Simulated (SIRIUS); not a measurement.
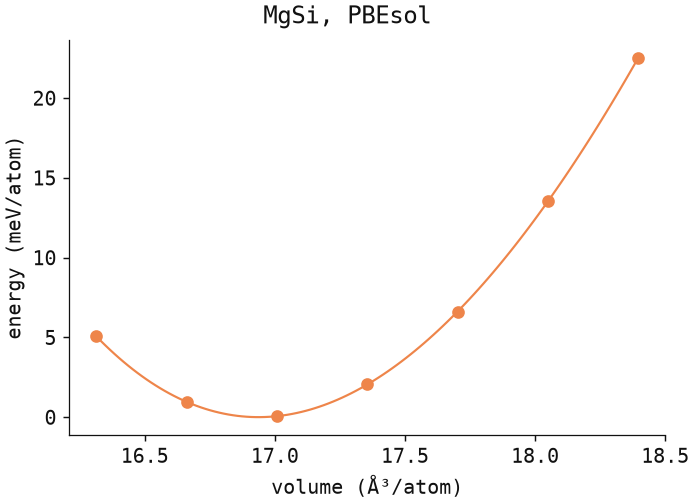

The figure shows the energy against volume for MgSi, space group P4/mmm (No. 123).

Cell as given: a = 2.908 Å, b = 2.908 Å, c = 4.103 Å, α = 90.00°, β = 90.00°, γ = 90.00°; 2 atoms.

Computed with SIRIUS 7.12.0: all-electron LAPW DFT, no spin polarisation; energies at scaled volumes of the given cell, shape and fractions fixed, counted from the fit's minimum, third-order Birch-Murnaghan fit. Level: PBEsol.

k mesh 9×9×7; occupations Fermi–Dirac; smearing width 0.05 eV; potentials all electron FP LAPW; program settings basis apw+lo standard, gk cutoff 3.41 1/bohr, pw cutoff 20 1/bohr.

Tabulate the plotted points.

| volume (Å³/atom) | energy (meV/atom) |
| --- | --- |
| 16.31 | 5.07 |
| 16.66 | 0.96 |
| 17.01 | 0.06 |
| 17.35 | 2.05 |
| 17.70 | 6.62 |
| 18.05 | 13.53 |
| 18.40 | 22.52 |

Limits of the calculation: shape and atomic fractions are frozen while scaling, which makes layered, chain and framework solids too stiff.

Time and hardware: the PBEsol equation of state behind this (2 atoms in its input) needed 3.7 min (wall time) on one thread of Arm Neoverse V2. The host was shared with other jobs, which can slow a run.
